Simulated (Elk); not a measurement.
# NaFeAs: which magnetic order is lowest, part 2 of 2

Does NaFeAs prefer parallel or opposed moments, or none?

Elk 11.2.3 (patched build); PBE; all-electron APW+lo, Dirac cores, scalar-relativistic bands.

So far. Step 2 (Run 1 (ferro ++)): After 23 cycles the largest moment stands at 2.19 μB.

### 3. Start 2: antiferro +-

An opposed order shows whether the pairs that it reverses prefer unlike signs.

The input, elk.in:

```
tasks
  0

xctype
  20

rgkmax
  7.0

nempty
  8

swidth
  0.003675

reducebf
  0.5

epsengy
  1e-05

maxscl
  100

lmaxi
  3

spinpol
  .true.

sppath
  './'

avec
  7.32602923959 0.00000000000 0.00000000000
  0.00000000000 7.32602923959 0.00000000000
  0.00000000000 0.00000000000 13.83688881368

atoms
  3
  'Na.in'
  2
  0.0000000000 0.5000000000 0.3571843000   0.000000 0.000000 0.000000
  0.5000000000 0.0000000000 0.6428157000   0.000000 0.000000 0.000000
  'Fe.in'
  2
  0.0000000000 0.0000000000 0.0000000000   0.000000 0.000000 -0.140000
  0.5000000000 0.5000000000 0.0000000000   0.000000 0.000000 0.140000
  'As.in'
  2
  0.5000000000 0.0000000000 0.2137191700   0.000000 0.000000 0.000000
  0.0000000000 0.5000000000 0.7862808300   0.000000 0.000000 0.000000

ngridk
  10 10 6
```

The run is started by

```sh
> OMP_NUM_THREADS=4 elk
```

Numbers of over 12 decimals in the logs are rounded to 6 here.

Log:

```text
Warning(init1): few empty states an atom for a second variation :    8.000000000
 they are its basis, with spin, DFT+U, afieldc (12 by default), in Hartree-Fock and RDMFT; 30 and more for pressures
Warning(gndstate): core states of species 3 leak from the muffin-tin :   0.2206705449E-03

--- INFO.OUT ---
┌─────────────────────────┐
│ Elk code version 11.2.3 │
└─────────────────────────┘

All units are atomic (Hartree, Bohr, etc.)

┌─────────────────────────────────────────────────┐
│ Ground-state run starting from atomic densities │
└─────────────────────────────────────────────────┘

Lattice vectors :
   7.326029240       0.000000000       0.000000000
   0.000000000       7.326029240       0.000000000
   0.000000000       0.000000000       13.83688881

Species : 1 (Na)
 parameters loaded from : Na.in
 name : sodium
 nuclear charge    :   -11.00000000
 electronic charge :    11.00000000
 atomic mass :    41907.78703
 muffin-tin radius :    2.200000000
 number of radial points in muffin-tin :    793
 inner part over the whole radius :   0.9883648912E-02
 number on inner part of muffin-tin    :    551
 approximate nuclear radius :   0.5574345702E-04
 number of mesh points to nuclear radius :    238
 atomic positions (lattice), magnetic fields (Cartesian) :
  1 :   0.25000000  0.25000000  0.35718430    0.00000000  0.00000000  0.00000000
  2 :  -0.25000000 -0.25000000 -0.35718430    0.00000000  0.00000000  0.00000000

Species : 2 (Fe)
 parameters loaded from : Fe.in
 name : iron
 nuclear charge    :   -26.00000000
 electronic charge :    26.00000000
 atomic mass :    101799.2075
 muffin-tin radius :    2.328866903
 number of radial points in muffin-tin :    993
 inner part over the whole radius :   0.9984569686E-02
 number on inner part of muffin-tin    :    700
 approximate nuclear radius :   0.7160107270E-04
 number of mesh points to nuclear radius :    332
 atomic positions (lattice), magnetic fields (Cartesian) :
  1 :   0.25000000 -0.25000000  0.00000000    0.00000000  0.00000000 -0.14000000
  2 :  -0.25000000  0.25000000  0.00000000    0.00000000  0.00000000  0.14000000

Species : 3 (As)
 parameters loaded from : As.in
 name : arsenic
 nuclear charge    :   -33.00000000
 electronic charge :    33.00000000
 atomic mass :    136573.7220
 muffin-tin radius :    2.328866903
 number of radial points in muffin-tin :    993
 inner part over the whole radius :   0.9949451325E-02
 number on inner part of muffin-tin    :    702
 approximate nuclear radius :   0.7712558785E-04
 number of mesh points to nuclear radius :    342
 atomic positions (lattice), magnetic fields (Cartesian) :
  1 :  -0.25000000 -0.25000000  0.21371917    0.00000000  0.00000000  0.00000000
  2 :   0.25000000  0.25000000 -0.21371917    0.00000000  0.00000000  0.00000000

Total number of atoms per unit cell :    6
Total muffin-tin volume :    300.8370955
 ratio of muffin-tin to unit cell volume :   0.4050938412

Spin treatment :
 spin-polarised
 global magnetic field (Cartesian) :    0.000000000       0.000000000       0.000000000
 collinear magnetisation in z-direction

Number of Bravais lattice symmetries :   16
Number of crystal symmetries         :   16
Crystal has inversion symmetry
Real symmetric eigensolver will be used

k-point grid :     10    10     6
k-point offset :    0.000000000       0.000000000       0.000000000
k-point set is reduced with full crystal symmetry group
Total number of k-points :       84

Muffin-tin radius times maximum |G+k| :    7.000000000
 using average radius
Maximum |G+k| for APW functions       :    3.062236097
Maximum (1/2)|G+k|²                   :    4.688644956
Maximum |G| for potential and density :    12.00000000
Constant for pseudocharge density :    7
 order of it for each species :   14  14  14
 order of it for pair densities of each species (exact exchange by exxq0 0: 14) :    9  10  10
Radial integration step length :    1

G-vector grid sizes :     28    28    54
Number of G-vectors :    21621

Maximum angular momentum used for
 APW functions            :    8
 outer part of muffin-tin :    6
 inner part of muffin-tin :    3

Number of empty states         :     48
Total number of valence states :    178
Total number of core states    :     60

Third-order local-orbitals added for an l without core states : T
Total number of local-orbitals :    108

Exchange-correlation functional :     20     0     0
 Perdew-Burke-Ernzerhof, Phys. Rev. Lett. 77, 3865 (1996)
 gradient requirement :    1
 generalised gradient approximation (GGA)

Smearing type :    3
 Fermi-Dirac
Smearing width :   0.3675000000E-02
Effective electronic temperature (K) :    1160.473216

Mixing type :    3
 Broyden mixing, J. Phys. A: Math. Gen. 17, L317 (1984)

Kohn-Sham potential initialised from atomic data

┌──────────────────────────────┐
│ Self-consistent loop started │
└──────────────────────────────┘

┌─────────────────┐
│ Loop number : 1 │
└─────────────────┘

Energies :
 Fermi                       :     0.64786666967819E-01
 sum of occupied eigenvalues :     -4270.3877312514
 electron kinetic            :      7534.0426354837
 core electron kinetic       :      6785.7301145443
 Coulomb                     :     -14618.559271689
 Coulomb potential           :     -11366.546921759
 nuclear-nuclear             :     -853.08966517407
 electron-nuclear            :     -16188.856123872
 Hartree                     :      2423.3865173564
 Madelung                    :     -8935.2858108096
 xc potential                :     -437.67981990763
 xc effective B-field        :    -0.152369
 external B-field            :      0.000000
 exchange                    :     -302.79495570144
 correlation                 :     -6.454542
 electron entropic           :    -0.42801504012153E-02
 total energy                :     -7393.7704137840
 (external B-field energy excluded from total)

Density of states at Fermi energy :    93.93156980
 (states/Hartree/unit cell)

Estimated indirect band gap :   0.5097594611E-03
 from k-point 39 to k-point 18
Estimated direct band gap   :   0.6992756046E-02
 at k-point 64

Charges :
 core                        :    60.00000000
 valence                     :    80.00000000
 interstitial                :    6.749612063
 muffin-tins (core leakage)
  species : 1 (Na)
   atom 1                    :    10.02144026     ( -0.9715865668E-07)
   atom 2                    :    10.02144026     ( -0.9715865668E-07)
  species : 2 (Fe)
   atom 1                    :    25.42123203     ( -0.2240764800E-06)
   atom 2                    :    25.42123203     ( -0.2240764800E-06)
  species : 3 (As)
   atom 1                    :    31.18252168     (  0.2250929517E-03)
   atom 2                    :    31.18252168     (  0.2250929517E-03)
 total in muffin-tins        :    133.2503879
 total calculated charge     :    139.9991293
 total charge                :    140.0000000
 error                       :   0.8706980602E-03

Moments :
 interstitial                :   0.3371590876E-17
 muffin-tins
  species : 1 (Na)
   atom 1                    :  -0.8844412704E-20
   atom 2                    :   0.8844412704E-20
  species : 2 (Fe)
   atom 1                    :    1.991573434
   atom 2                    :   -1.991573434
  species : 3 (As)
   atom 1                    :  -0.3462911197E-19
   atom 2                    :   0.3462911197E-19
 total in muffin-tins        :    0.000000000
 total moment                :   0.3371590876E-17

[... earlier loops left out ...]

┌──────────────────┐
│ Loop number : 22 │
└──────────────────┘

Energies :
 Fermi                       :     0.189755
 sum of occupied eigenvalues :     -4256.6588217746
 electron kinetic            :      7528.9195936019
 core electron kinetic       :      6785.4957781929
 Coulomb                     :     -14613.185931923
 Coulomb potential           :     -11384.945329271
 nuclear-nuclear             :     -853.08966517407
 electron-nuclear            :     -16159.479940155
 Hartree                     :      2399.3836734064
 Madelung                    :     -8920.7132672870
 xc potential                :     -400.43346316829
 xc effective B-field        :    -0.199623
 external B-field            :      0.000000
 exchange                    :     -302.00373718979
 correlation                 :     -6.439723
 electron entropic           :    -0.53151911701007E-02
 total energy                :     -7392.7151136658
 (external B-field energy excluded from total)

Density of states at Fermi energy :    116.1513198
 (states/Hartree/unit cell)

Estimated indirect band gap :   0.1502222045E-02
 from k-point 60 to k-point 39
Estimated direct band gap   :   0.6178204725E-02
 at k-point 39

Charges :
 core                        :    60.00000000
 valence                     :    80.00000000
 interstitial                :    7.428116452
 muffin-tins (core leakage)
  species : 1 (Na)
   atom 1                    :    10.07777085     ( -0.9715865579E-07)
   atom 2                    :    10.07777085     ( -0.9715865579E-07)
  species : 2 (Fe)
   atom 1                    :    24.82978612     ( -0.2240765227E-06)
   atom 2                    :    24.82978612     ( -0.2240765227E-06)
  species : 3 (As)
   atom 1                    :    31.37838480     (  0.2206705449E-03)
   atom 2                    :    31.37838480     (  0.2206705449E-03)
 total in muffin-tins        :    132.5718835
 total calculated charge     :    139.9991202
 total charge                :    140.0000000
 error                       :   0.8797644885E-03

Moments :
 interstitial                :  -0.5164483142E-17
 muffin-tins
  species : 1 (Na)
   atom 1                    :   0.8413997612E-20
   atom 2                    :  -0.8413997612E-20
  species : 2 (Fe)
   atom 1                    :    2.257499318
   atom 2                    :   -2.257499318
  species : 3 (As)
   atom 1                    :   0.4809962905E-19
   atom 2                    :  -0.4809962905E-19
 total in muffin-tins        :    0.000000000
 total moment                :  -0.5164483142E-17

┌──────────────────────────────┐
│ Self-consistent loop stopped │
└──────────────────────────────┘

Warning : core states of species 3 leak from the muffin-tin :   0.2206705449E-03

Wrote STATE.OUT
```

The job ended after 13 min (4 threads of Arm Neoverse V1, shared host; peak memory 0.58 GiB).

Spin moment in the muffin-tin sphere by atom:

```tsv
atom	spin moment in the muffin-tin sphere (μB)
Na1	0.00
Na2	0.00
Fe3	2.26
Fe4	-2.26
As5	0.00
As6	0.00
```

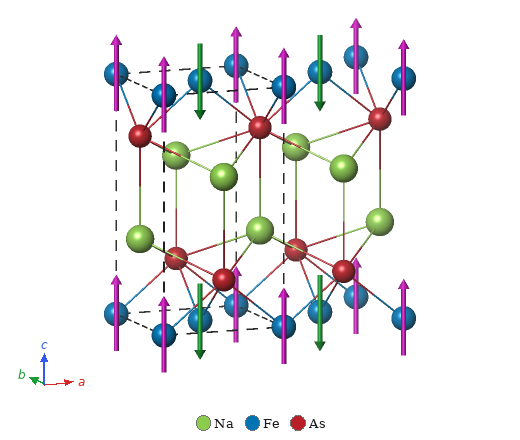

Spin moment in the muffin-tin sphere as arrows, the longest 2.26 μB. Up and down stand for the sign. Arrows give size and sign along the axis of quantisation, drawn up and down the page. The two directions have two colours. 2×1×1 cells are drawn. Some periodic images of atoms are drawn too.

Read from the output:

```
density of states at the Fermi level : 4.268 states/eV/cell
moment between the spheres           : 0 μB
magnetization                        : 0 μB
final state                          : antiferromagnetic
```

It lies 41.6 meV a seeded atom under the first start, and its largest moment is 2.26 μB against 2.19 μB.

### 4. Run 3 (no spin polarisation)

A run without seeds gives the energy of the state without moments.

elk.in: that of step 3 with these lines changed.

```diff
@@ -15,5 +15,2 @@
 
-reducebf
-  0.5
-
 epsengy
@@ -26,5 +23,2 @@
   3
-
-spinpol
-  .true.
 
@@ -46,4 +40,4 @@
   2
-  0.0000000000 0.0000000000 0.0000000000   0.000000 0.000000 -0.140000
-  0.5000000000 0.5000000000 0.0000000000   0.000000 0.000000 0.140000
+  0.0000000000 0.0000000000 0.0000000000   0.000000 0.000000 0.000000
+  0.5000000000 0.5000000000 0.0000000000   0.000000 0.000000 0.000000
   'As.in'
```

The run is started by

```sh
> OMP_NUM_THREADS=4 elk
```

Log:

```text
Warning(gndstate): core states of species 3 leak from the muffin-tin :   0.2198493863E-03

--- INFO.OUT ---
┌─────────────────────────┐
│ Elk code version 11.2.3 │
└─────────────────────────┘

All units are atomic (Hartree, Bohr, etc.)

┌─────────────────────────────────────────────────┐
│ Ground-state run starting from atomic densities │
└─────────────────────────────────────────────────┘

Lattice vectors :
   7.326029240       0.000000000       0.000000000
   0.000000000       7.326029240       0.000000000
[...]
atom 2                    :    24.86266169     ( -0.2240768477E-06)
  species : 3 (As)
   atom 1                    :    31.34860844     (  0.2198493863E-03)
   atom 2                    :    31.34860844     (  0.2198493863E-03)
 total in muffin-tins        :    132.5763436
 total calculated charge     :    139.9991387
 total charge                :    140.0000000
 error                       :   0.8613337809E-03

┌──────────────────────────────┐
│ Self-consistent loop stopped │
└──────────────────────────────┘

Warning : core states of species 3 leak from the muffin-tin :   0.2198493863E-03

Wrote STATE.OUT

[key lines of the parts left out:]
total energy                :     -7392.6970122804
```

Elapsed: 97 s, on 4 threads; peak memory 0.3 GiB.

This step gave:

```
density of states at the Fermi level : 6.203 states/eV/cell
final state                          : non-magnetic (no spin polarisation)
```

It lies 205 meV a seeded atom over the first start.

### 5. Energies of the orders

These are free energies at a smearing of 0.1 eV, so its entropy term is in the differences. They are divided by the number of seeded atoms, so that cells of unlike size compare.

Orders:

```tsv
start	final state	typed order kept	energy over the lowest (meV a seeded atom)	largest sphere moment (μB)	net moment (μB a primitive cell)	DOS at the Fermi level (states/eV a primitive cell)	mesh matched	CPU time (s)
ferro ++	ferromagnetic	yes	41.61	2.195	4.345	4.401	yes	3141
antiferro +-	antiferromagnetic	yes	0	2.257	0	4.268	yes	3003
no spin polarisation	non-magnetic	-	246.3	0	0	6.203	yes	381.7
```

### 6. Summary of results

| Property | Result |
| --- | --- |
| lowest state found | antiferromagnetic (typed antiferro +-) |
| largest site moment | 2.26 μB |
| next state | ferromagnetic, 41.6 meV a seeded atom higher |
| energy gained by spin polarisation | 246 meV a seeded atom |

The lowest state found is antiferromagnetic, reached from the start antiferro +-, with moments up to 2.26 μB. The next state costs 42 meV a seeded atom. Forming the largest moments gains far more than ordering them, so they should outlast the ordering temperature. This is the lowest of 3 finished starts, no proof of the ground state.

[Logs and program files are shortened in this print: banners, set-up blocks, solver, clock and traceback lines can be left out without a mark of their own.]

[Logs are printed without paths, hosts, clocks, repeated set-up lines and the standing remarks that a program may print on its own settings, such as how far it seeks lower states.]

[Hosts, paths, dates, database ids (printed as entryN), source tags and the programs' standing remarks are cut or masked in the printed files.]

[Where a cell is said to come from a database of computed structures, the database is the Materials Project.]
